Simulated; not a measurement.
## Cu_i (void) (0) in a 54-atom cell of GaN (F-43m)

How does the lattice of GaN (F-43m) respond to Cu_i (void) at charge 0, and which states lie at the filling edge? The model is a cell of 54 host atoms with 1 Cu put in.

Program: an electronic-structure code. Level of theory: plane-wave PAW DFT, r2SCAN; relaxation and single points of a defect supercell. Results are calculated unless marked as measured.

**1. The starting structure**

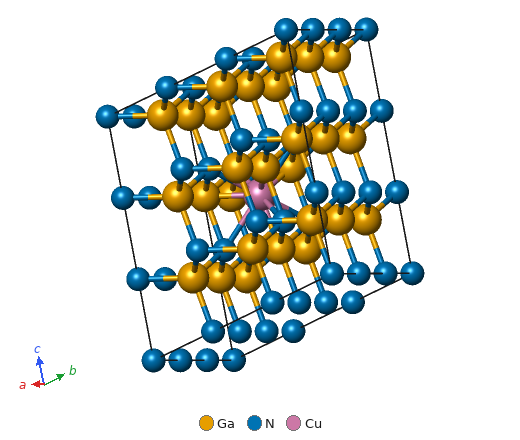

The starting structure, seen slightly off an axis (gallium orange, nitrogen blue, copper pink). Bonds to atoms that aren't drawn are left out. Some periodic images of atoms are drawn too.

The cell holds 55 atoms: 27 Ga, 27 N and 1 Cu. Its edges and angles: a = 9.542 Å, b = 9.542 Å, c = 9.542 Å, α = 60.0°, β = 60.0°, γ = 60.0°. It derives from GaN (space group F-43m). Nearest the centre at fractional (0.250, 0.250, 0.917): Cu55 at 0.00 Å, Ga25 at 1.95 Å, Ga7 at 1.95 Å, Ga19 at 1.95 Å, Ga29 at 1.95 Å, N20 at 2.25 Å, N8 at 2.25 Å, N2 at 2.25 Å.

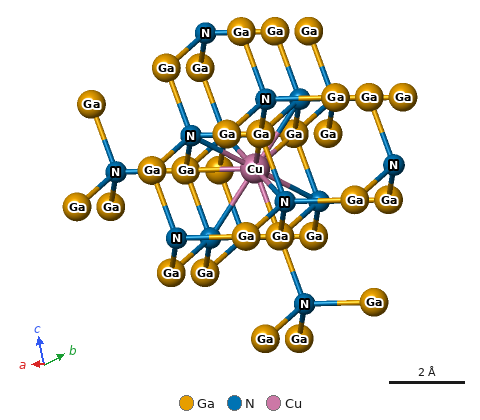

The atoms within 5 Å of the centre.

Coordinates:

```xyz
55
Lattice="0.0000 6.7473 6.7473 6.7473 0.0000 6.7473 6.7473 6.7473 0.0000" Properties=species:S:1:pos:R:3 pbc="T T T"
Ga    0.0000    0.0000    0.0000
N     1.1245    1.1245    1.1245
Ga    2.2491    2.2491    0.0000
N     3.3736    3.3736    1.1245
Ga    4.4982    4.4982    0.0000
N     5.6227    5.6227    1.1245
Ga    2.2491    0.0000    2.2491
N     3.3736    1.1245    3.3736
Ga    4.4982    2.2491    2.2491
N     5.6227    3.3736    3.3736
Ga    6.7473    4.4982    2.2491
N     7.8718    5.6227    3.3736
Ga    4.4982    0.0000    4.4982
N     5.6227    1.1245    5.6227
Ga    6.7473    2.2491    4.4982
N     7.8718    3.3736    5.6227
Ga    8.9964    4.4982    4.4982
N    10.1209    5.6227    5.6227
Ga    0.0000    2.2491    2.2491
N     1.1245    3.3736    3.3736
Ga    2.2491    4.4982    2.2491
N     3.3736    5.6227    3.3736
Ga    4.4982    6.7473    2.2491
N     5.6227    7.8718    3.3736
Ga    2.2491    2.2491    4.4982
N     3.3736    3.3736    5.6227
Ga    4.4982    4.4982    4.4982
N     5.6227    5.6227    5.6227
Ga    6.7473    6.7473    4.4982
N     7.8718    7.8718    5.6227
Ga    4.4982    2.2491    6.7473
N     5.6227    3.3736    7.8718
Ga    6.7473    4.4982    6.7473
N     7.8718    5.6227    7.8718
Ga    8.9964    6.7473    6.7473
N    10.1209    7.8718    7.8718
Ga    0.0000    4.4982    4.4982
N     1.1245    5.6227    5.6227
Ga    2.2491    6.7473    4.4982
N     3.3736    7.8718    5.6227
Ga    4.4982    8.9964    4.4982
N     5.6227   10.1209    5.6227
Ga    2.2491    4.4982    6.7473
N     3.3736    5.6227    7.8718
Ga    4.4982    6.7473    6.7473
N     5.6227    7.8718    7.8718
Ga    6.7473    8.9964    6.7473
N     7.8718   10.1209    7.8718
Ga    4.4982    4.4982    8.9964
N     5.6227    5.6227   10.1209
Ga    6.7473    6.7473    8.9964
N     7.8718    7.8718   10.1209
Ga    8.9964    8.9964    8.9964
N    10.1209   10.1209   10.1209
Cu    7.8718    7.8718    3.3736
```

Known beforehand: the electronic dielectric constant, 6.00, and the static one, 10.56, computed on the host (DFPT, PBEsol, on the r2SCAN cell), and a cell off the functional's own equilibrium shifts the ionic part.

The cell's shortest repeat is 9.5 Å.

Spin is on, and the cell's moment is fixed at 1 μB.

**2. Relaxation, r2SCAN**

Random displacements of about 0.05 Å break the site symmetry at the start, so that the relaxation can reach a distorted minimum if there is one. Forces are taken on a 2×2×2 shifted mesh. The electron count is odd, so at least one spin is unpaired; this run locks the moment at 1 μB.

Input file q0_M1.relax/input.yaml:

```yaml
crystal:
  lattice:
    - [0.0, 6.74729083, 6.74729083]
    - [6.74729083, 0.0, 6.74729083]
    - [6.74729083, 6.74729083, 0.0]
  atoms:
    - { symbol: Ga, position: [0.0, 0.0, 0.0] }
    - { symbol: "N", position: [0.08333333, 0.08333333, 0.08333333] }
    - { symbol: Ga, position: [0.0, 0.0, 0.33333333] }
    - { symbol: "N", position: [0.08333333, 0.08333333, 0.41666667] }
    - { symbol: Ga, position: [0.0, 0.0, 0.66666667] }
    - { symbol: "N", position: [0.08333333, 0.08333333, 0.75] }
    - { symbol: Ga, position: [0.0, 0.33333333, 0.0] }
    - { symbol: "N", position: [0.08333333, 0.41666667, 0.08333333] }
    - { symbol: Ga, position: [0.0, 0.33333333, 0.33333333] }
    - { symbol: "N", position: [0.08333333, 0.41666667, 0.41666667] }
    - { symbol: Ga, position: [0.0, 0.33333333, 0.66666667] }
    - { symbol: "N", position: [0.08333333, 0.41666667, 0.75] }
    - { symbol: Ga, position: [0.0, 0.66666667, 0.0] }
    - { symbol: "N", position: [0.08333333, 0.75, 0.08333333] }
    - { symbol: Ga, position: [0.0, 0.66666667, 0.33333333] }
    - { symbol: "N", position: [0.08333333, 0.75, 0.41666667] }
    - { symbol: Ga, position: [0.0, 0.66666667, 0.66666667] }
    - { symbol: "N", position: [0.08333333, 0.75, 0.75] }
    - { symbol: Ga, position: [0.33333333, 0.0, 0.0] }
    - { symbol: "N", position: [0.41666667, 0.08333333, 0.08333333] }
    - { symbol: Ga, position: [0.33333333, 0.0, 0.33333333] }
    - { symbol: "N", position: [0.41666667, 0.08333333, 0.41666667] }
    - { symbol: Ga, position: [0.33333333, 0.0, 0.66666667] }
    - { symbol: "N", position: [0.41666667, 0.08333333, 0.75] }
    - { symbol: Ga, position: [0.33333333, 0.33333333, 0.0] }
    - { symbol: "N", position: [0.41666667, 0.41666667, 0.08333333] }
    - { symbol: Ga, position: [0.33333333, 0.33333333, 0.33333333] }
    - { symbol: "N", position: [0.41666667, 0.41666667, 0.41666667] }
    - { symbol: Ga, position: [0.33333333, 0.33333333, 0.66666667] }
    - { symbol: "N", position: [0.41666667, 0.41666667, 0.75] }
    - { symbol: Ga, position: [0.33333333, 0.66666667, 0.0] }
    - { symbol: "N", position: [0.41666667, 0.75, 0.08333333] }
    - { symbol: Ga, position: [0.33333333, 0.66666667, 0.33333333] }
    - { symbol: "N", position: [0.41666667, 0.75, 0.41666667] }
    - { symbol: Ga, position: [0.33333333, 0.66666667, 0.66666667] }
    - { symbol: "N", position: [0.41666667, 0.75, 0.75] }
    - { symbol: Ga, position: [0.66666667, 0.0, 0.0] }
    - { symbol: "N", position: [0.75, 0.08333333, 0.08333333] }
    - { symbol: Ga, position: [0.66666667, 0.0, 0.33333333] }
    - { symbol: "N", position: [0.75, 0.08333333, 0.41666667] }
    - { symbol: Ga, position: [0.66666667, 0.0, 0.66666667] }
    - { symbol: "N", position: [0.75, 0.08333333, 0.75] }
    - { symbol: Ga, position: [0.66666667, 0.33333333, 0.0] }
    - { symbol: "N", position: [0.75, 0.41666667, 0.08333333] }
    - { symbol: Ga, position: [0.66666667, 0.33333333, 0.33333333] }
    - { symbol: "N", position: [0.75, 0.41666667, 0.41666667] }
    - { symbol: Ga, position: [0.66666667, 0.33333333, 0.66666667] }
    - { symbol: "N", position: [0.75, 0.41666667, 0.75] }
    - { symbol: Ga, position: [0.66666667, 0.66666667, 0.0] }
    - { symbol: "N", position: [0.75, 0.75, 0.08333333] }
    - { symbol: Ga, position: [0.66666667, 0.66666667, 0.33333333] }
    - { symbol: "N", position: [0.75, 0.75, 0.41666667] }
    - { symbol: Ga, position: [0.66666667, 0.66666667, 0.66666667] }
    - { symbol: "N", position: [0.75, 0.75, 0.75] }
    - { symbol: Cu, position: [0.25, 0.25, 0.916667] }
  host:
    repeats: [3, 3, 3]
    atoms:
      - { symbol: Ga, position: [0.0, 0.0, 0.0] }
      - { symbol: "N", position: [0.25, 0.25, 0.25] }
basis:
  ecutwfc: 500
  xc_grid: 2
hamiltonian:
  xc: r2scan
  pseudopotentials: { kind: paw, paw: { folder: soft_1 } }
kpoints:
  mp_grid: { grid: [2, 2, 2], shift: [0.5, 0.5, 0.5] }
magnetization:
  spin_polarized: true
  initial_magnetization: 1
  spin_locking: { lock_magnetization: hard }
scf:
  occupations: { method: fixed }
  max_iter: 80
output:
  forces: true
  charged_corrections:
    epsilon: 6.0
    static_epsilon: 10.56
    defect_position: [0.25, 0.25, 0.916667]
relax:
  f_tol: 0.02
  max_steps: 80
  random_displacement: { amplitude: 0.05, seed: 9885 }
checkpoint:
  write: "../q0_M1.relax.run"
  compress: false
  write_wavefunctions: true
  write_every: 100000
```

On the command line:

```
$ dft run input.yaml --threads 4 --pin off --max-ram 15073MiB --backend cpu --events-out ev --progress --plain --runs-dir out
```

Numbers of over 12 decimals in the logs are rounded to 6 here.

What it wrote:

```text
[... repeated set-up lines and file paths are left out, and long positions are rounded to six places ...]
Warning: This run holds its total moment fixed (magnetization.spin_locking.lock_magnetization: hard) and mixes its density by anderson or broyden (scf.mixing.algorithm, typed or taken by auto). [...]
Engine: dft, aarch64-unknown-linux-gnu
Pseudopotentials: kind: paw
Pseudopotential: Ga, paw, valence charge 13, recommended cutoff 500 eV (meta_gga), soft_1/Ga.paw
Pseudopotential: N, paw, valence charge 5, recommended cutoff 500 eV (meta_gga), soft_1/N.paw
Pseudopotential: Cu, paw, valence charge 19, recommended cutoff 500 eV (meta_gga), soft_1/Cu.paw
Functional definition: r2SCAN
  parameter k0 = 0.174
  parameter k1 = 0.065
  parameter a1 = 4.9479
  exchange = r2scan_x(k0 = k0, k1 = k1, a1 = a1)
  correlation = r2scan_c
Crystal: 55 atoms, lattice volume = 614.353 Å³
Basis set: ecut = 500 eV, 15593 PW (Γ), exchange–correlation on 144×144×144 points (8 copies of the dense FFT grid, shifted against one another)
Bands: 308, of which v1, the nominal top of the filled ones, is band 253 counted from 1 (252 counted from 0)
Symmetry: 1 space group operations
k-points: 4 of 8 (time reversal used)
Non-local potential: Ga, projectors of the file, l = 0: 2, l = 1: 2, l = 2: 3, l = 3: 1
Non-local potential: N, projectors of the file, l = 0: 2, l = 1: 2, l = 2: 1
Non-local potential: Cu, projectors of the file, l = 0: 3, l = 1: 2, l = 2: 3, l = 3: 1
PAW form: soft (Blöchl's): semilocal exchange-correlation on the pseudo side does not see the compensation charge
PAW frozen core: Ga, regenerated for the run's functional (the file was generated under x = pbe(κ = 0.804, μ = 0.219515), c = pbe(β = 0.066725))
PAW frozen core: N, regenerated for the run's functional (the file was generated under x = pbe(κ = 0.804, μ = 0.219515), c = pbe(β = 0.066725))
PAW frozen core: Cu, regenerated for the run's functional (the file was generated under x = pbe(κ = 0.804, μ = 0.219515), c = pbe(β = 0.066725))
PAW one-centre angular grid: Ga, 590 points (default); XC on 160 Gauss nodes
PAW one-centre angular grid: N, 302 points (default); XC on 160 Gauss nodes
PAW one-centre angular grid: Cu, 590 points (default); XC on 160 Gauss nodes
Initial density: superposition of atomic densities (chi_scale 0.1, normalization cell, long waves kept (reshape's long-wave potential 0.15 eV rms))
Starting moments: Σ|m| = 1 μB on 55 of 55 sites
Initial wavefunctions: pseudopotential atomic-orbital guess
Functional: x = r2scan, c = r2scan; τ floored in thin density (d = 2e-4 eV/Å³)
SCF iter   1: F=—  HF=-119394.078117 eV  |F-HF|=—  |Δ(HF+E_count)|=         —  Δρ=5.80e-2 (↑5.61e-2 ↓5.80e-2)  dr2=6.63e1  dr2_τ=1.93e0  dr2_m=3.77e-2  M=1.000 μB ∫|m|=1.021 μB  β_m=1.20  ethr=3.10e-3  ⟨swp⟩=5.0  Hψ=6577  notcnv=0  defer=418
preconditioner: auto → Resta (q_TF=auto, 2.641 Å⁻¹)  ε∞=4.5  [insulator: Δε(μ)=0.682 eV  Ē_g=17.776 eV  n_scr=180 (ndim 8)  ℏωp=33.4 eV  f_vac=0.000  ε∞_Penn≈4.5]
spin=Collinear: Resta preconditioning applied to the charge; magnetization (m = ρ↑ − ρ↓) channel mixes plain (no charge-response kernel on spin).
SCF iter   2: F=—  HF=-119383.305250 eV  |F-HF|=—  |Δ(HF+E_count)|=    1.08e1  Δρ=3.66e-2 (↑3.66e-2 ↓3.62e-2)  dr2=2.41e1  dr2_τ=9.29e-2  dr2_m=1.80e-3  M=1.000 μB ∫|m|=1.077 μB  β_m=1.20  ethr=3.10e-3  ⟨swp⟩=2.0  Hψ=4037  notcnv=0  defer=404  κ⁻¹=1.0e0(r=1)
SCF iter   3: F=—  HF=-119381.404894 eV  |F-HF|=—  |Δ(HF+E_count)|=    1.90e0  Δρ=1.68e-2 (↑1.63e-2 ↓1.68e-2)  dr2=3.80e0  dr2_τ=2.18e-2  dr2_m=2.50e-3  M=1.000 μB ∫|m|=1.086 μB  β_m=1.20  ethr=3.10e-3  ⟨swp⟩=2.2  Hψ=3904  notcnv=0  defer=407  κ⁻¹=7.8e-2(r=2)
SCF iter   4: F=—  HF=-119381.396734 eV  |F-HF|=—  |Δ(HF+E_count)|=   8.16e-3  Δρ=9.34e-3 (↑9.34e-3 ↓9.14e-3)  dr2=1.19e0  dr2_τ=1.14e-2  dr2_m=4.49e-4  M=1.000 μB ∫|m|=1.073 μB  β_m=1.20  ethr=7.52e-4  ⟨swp⟩=2.0  Hψ=2578  notcnv=0  defer=423  κ⁻¹=1.0e-2(r=3)
SCF iter   5: F=—  HF=-119381.328995 eV  |F-HF|=—  |Δ(HF+E_count)|=   6.77e-2  Δρ=2.39e-3 (↑2.39e-3 ↓2.08e-3)  dr2=6.51e-2  dr2_τ=4.21e-4  dr2_m=7.86e-4  M=1.000 μB ∫|m|=1.071 μB  β_m=1.20  ethr=2.36e-4  ⟨swp⟩=2.4  Hψ=3252  notcnv=0  defer=427  κ⁻¹=4.6e-4(r=4)
SCF iter   6: F=—  HF=-119381.353801 eV  |F-HF|=—  |Δ(HF+E_count)|=   2.48e-2  Δρ=1.80e-3 (↑1.72e-3 ↓1.80e-3)  dr2=3.72e-2  dr2_τ=2.06e-4  dr2_m=4.30e-5  M=1.000 μB ∫|m|=1.080 μB  β_m=1.20  ethr=1.29e-5  ⟨swp⟩=2.0  Hψ=2160  notcnv=0  defer=428  κ⁻¹=1.9e-4(r=5)
SCF iter   7: F=—  HF=-119381.381311 eV  |F-HF|=—  |Δ(HF+E_count)|=   2.75e-2  Δρ=4.29e-4 (↑4.29e-4 ↓3.95e-4)  dr2=2.55e-3  dr2_τ=1.77e-5  dr2_m=6.83e-5  M=1.000 μB ∫|m|=1.085 μB  β_m=1.20  ethr=7.37e-6  ⟨swp⟩=2.2  Hψ=4067  notcnv=0  defer=428  κ⁻¹=1.8e-5(r=6)
SCF iter   8: F=—  HF=-119381.381473 eV  |F-HF|=—  |Δ(HF+E_count)|=   1.62e-4  Δρ=2.44e-4 (↑2.31e-4 ↓2.44e-4)  dr2=9.52e-4  dr2_τ=3.82e-6  dr2_m=4.20e-6  M=1.000 μB ∫|m|=1.081 μB  β_m=1.20  ethr=5.05e-7  ⟨swp⟩=2.0  Hψ=3759  notcnv=0  defer=424  κ⁻¹=1.5e-5(r=7)
SCF iter   9: F=—  HF=-119381.381669 eV  |F-HF|=—  |Δ(HF+E_count)|=   1.96e-4  Δρ=8.21e-5 (↑8.21e-5 ↓8.21e-5)  dr2=8.03e-5  dr2_τ=1.04e-6  dr2_m=3.21e-6  M=1.000 μB ∫|m|=1.079 μB  β_m=1.20  ethr=1.89e-7  ⟨swp⟩=2.0  Hψ=4049  notcnv=0  defer=428  κ⁻¹=2.2e-6(r=8)
[...]
greatest PAW one-centre occupation: 1.002 electrons in one spin orbital (limit 2), on the Cu atom at site 54 (counted from 0), in its partial waves of l = 0
relax step   1: F+E_penalty+E_count = -119381.38188591 eV  Δ(F+E_penalty+E_count) = +0.000e0 eV  max|allowed force component| = 5.888e0 eV/Å  Δτ_max = 0.0000 Å  (12 SCF iters, dr2 threshold 1.00e-5 eV, accepted)
[...]
relax step   2: F+E_penalty+E_count = -119385.02366374 eV  Δ(F+E_penalty+E_count) = -3.642e0 eV  max|allowed force component| = 2.006e0 eV/Å  Δτ_max = 0.1586 Å  (8 SCF iters, dr2 threshold 1.00e-4 eV, accepted)
relax step   3: F+E_penalty+E_count = -119385.74981987 eV  Δ(F+E_penalty+E_count) = -7.262e-1 eV  max|allowed force component| = 9.874e-2 eV/Å  Δτ_max = 0.0868 Å  (8 SCF iters, dr2 threshold 1.00e-4 eV, accepted)
relax step   4: F+E_penalty+E_count = -119385.75318110 eV  Δ(F+E_penalty+E_count) = -3.361e-3 eV  max|allowed force component| = 2.053e-2 eV/Å  Δτ_max = 0.0113 Å  (8 SCF iters, dr2 threshold 6.09e-7 eV, accepted)
[...]
relax step   5: F+E_penalty+E_count = -119385.75327533 eV  Δ(F+E_penalty+E_count) = -9.423e-5 eV  max|allowed force component| = 5.260e-3 eV/Å  Δτ_max = 0.0239 Å  (9 SCF iters, accepted)
NSCF: frozen V_eff on 4 k-points
the band table was solved once a step of the walk had ended and its energy, with any forces and stress, was formed, with the checks that follow a solve (9488 applications of the Hamiltonian). They found nothing against the state; [...]
iter 1 solved again at ethr=3.68e-12 eV; its pass at ethr=3.10e-3 eV (dr2=1.86e-8 eV) is discarded
SCF iter   1: F=—  HF=-119385.753275 eV  |F-HF|=—  |Δ(HF+E_count)|=         —  Δρ=1.26e-6 (↑1.21e-6 ↓1.26e-6)  dr2=1.86e-8  dr2_τ=1.59e-10  dr2_m=6.51e-11  M=1.000 μB ∫|m|=1.088 μB  β_m=1.20  ethr=3.68e-12  ⟨swp⟩=2.2  Hψ=8846  notcnv=0
SCF iter   2: F=-119385.753275 eV  HF=-119385.753275 eV  |F-HF|=3.18e-8  |Δ(HF+E_count)|=   2.98e-8  Δρ=9.79e-7 (↑9.79e-7 ↓9.69e-7)  dr2=1.21e-8  dr2_τ=8.85e-11  dr2_m=2.40e-12  M=1.000 μB ∫|m|=1.088 μB  ethr=3.68e-12  ⟨swp⟩=2.0  Hψ=4516  notcnv=0
SCF 6 converged in 2 iterations: F = -119385.753275 eV  dr2 = 1.21e-8
NSCF: frozen V_eff on 4 k-points
the band table was solved once a step of the walk had ended and its energy, with any forces and stress, was formed, with the checks that follow a solve (7287 applications of the Hamiltonian). They found nothing against the state; [...]
SCF converged after 2 iterations
Stability not checked: this state was not tested for a lower state beside it, because the mixer in use, unlike msr1, does not test its closes by its own steps (another_mixer; see scf.mixing.algorithm and scf.lower_state_search)
Magnetization: 1.0000 μB (253.0000 up, 252.0000 down)
Absolute magnetization: 1.0484 μB (∫|ρ↑−ρ↓|, with the PAW one-centre terms)
Spin contamination: 0.0003 ħ² per cell (⟨S²⟩ above its minimum at these occupations)
Per-site moments (μB) at R_I (Å): [(0.00251127, 0.801940), (0.027896, 0.802391), (0.00228748, 0.801969), [... 52 left out ...]
Free energy (F): -119385.753275 eV
Harris-Foulkes:  -119385.753275 eV  (|F-HF|=3.18e-8)
Internal energy: -119385.753275 eV  (E = F + TS)
E sigma→0 (E₀):  -119385.753275 eV
Fermi energy:    13.022278 (↑ 13.487663, ↓ 10.386200) eV
--- Per-component energies (eV) ---
  E_band       = -725.533713
  E_kinetic    = 6773.551279
  E_local      = -44346.965892  (includes V_loc(G=0)·N_el)
  E_nonlocal   = -514.068676
  E_hartree    = 27018.238382
  E_xc         = -3198.545305
  E_vxc        = -3883.208759  (∫ρ·V_xc dr)
  E_paw        = -59655.877797  (= ΣΔE_a)
  E_vpaw       = -13004.008681  (= ΣTr[D̂ρ^β])
  E_aug_tail   = 0.000987  (compensation charges beyond the density's cutoff)
  E_vtau       = 212.689625  (kinetic-family band-sum trace: ∫τ·v_τ [+ j·A + Jᵃ·Aᵃ] dr)
  E_ewald      = -45443.354134
  E_core_change = -18.732121  (= ΣΔE_core)
  E_smearing   = -0.000000  (= −TS)
  E_closure    = 0.000000  (closes the sum)
  Σ components = -119385.753275   (vs F -119385.753275, Δ=0.00e0)
--- Forces (eV/Å), atoms counted from 1 ---
  atom   1  Ga     0.00128236     0.00224632    -0.00020859
  atom   2  N      0.00066311     0.00125329    -0.00039667
  [... 4 atoms left out ...]
  atom   7  Ga     0.00251696    -0.00102659    -0.00135459
  atom   8  N     -0.00228858     0.00088963    -0.00060821
  [... 3 atoms left out ...]
  atom  12  N      0.00040396     0.00148826     0.00034365
  [... 6 atoms left out ...]
  atom  19  Ga    -0.00095483     0.00004005    -0.00067251
  atom  20  N      0.00017333    -0.00046130     0.00019005
  [... 4 atoms left out ...]
  atom  25  Ga     0.00137744     0.00069436     0.00117552
  [... 3 atoms left out ...]
  atom  29  Ga    -0.00155275    -0.00154537     0.00269847
  atom  30  N     -0.00067035     0.00082560    -0.00174912
  [... 24 atoms left out ...]
  atom  55  Cu    -0.00152415    -0.00517342    -0.00081564
  max |Σ_I F_I| component: 5.05e-3 eV/Å
--- Band table (eV; the first three rows and the last of 8) ---
  k-point 0 ↑: bands = ["-104.9528", "-60.8797", "-60.8489", "-60.8405", [... 300 left out ...] "19.3363", "20.2251", "20.2301", "20.2387"]
  k-point 1 ↑: bands = ["-104.9528", "-60.8797", "-60.8489", "-60.8405", [... 300 left out ...] "19.4091", "19.6359", "19.8414", "19.9450"]
  [... further k-points left out ...]
--- Relaxed structure (5 steps of the walk, 5 accepted, 0 SCFs on fresh bases) ---
  F+E_penalty+E_count = -119385.75327533 eV   max|allowed force component| = 5.260e-3 eV/Å
  atoms:
    - { symbol: Ga, position: [-0.001256, 0.000463, -0.000804] }
    - { symbol: N, position: [0.080660, 0.082463, 0.084934] }
    [... 4 atoms left out ...]
    - { symbol: Ga, position: [-0.025835, 0.341986, 0.008077] }
    - { symbol: N, position: [0.081588, 0.419272, 0.085081] }
    [... 3 atoms left out ...]
    - { symbol: N, position: [0.080938, 0.419154, 0.747941] }
    [... 6 atoms left out ...]
    - { symbol: Ga, position: [0.340252, -0.023800, 0.007959] }
    - { symbol: N, position: [0.417605, 0.083331, 0.085069] }
    [... 4 atoms left out ...]
    - { symbol: Ga, position: [0.342602, 0.344175, 0.010350] }
    [... 3 atoms left out ...]
    - { symbol: Ga, position: [0.340911, 0.342508, 0.640249] }
    - { symbol: N, position: [0.417667, 0.419317, 0.748778] }
    [... 24 atoms left out ...]
    - { symbol: Cu, position: [0.251613, 0.253813, 0.916962] }
```

Elapsed: 15 min, on 4 threads of Arm Neoverse V1, shared host; peak memory 6.4 GiB; 57 min of CPU time.

(Continued in part 2 of 2.)

[Logs are printed without paths, hosts, clocks, repeated set-up lines and the standing remarks that a program may print on its own settings, such as how far it seeks lower states.]

[Hosts, paths, dates, database ids (printed as entryN), source tags and the programs' standing remarks are cut or masked in the printed files.]

[A defect's name tells the site on which it was built; relaxed atoms can leave that site.]

[For some hosts the program warned that the k-mesh of the response run may be too coarse for force constants and the static dielectric constant; such warnings are not shown here.]
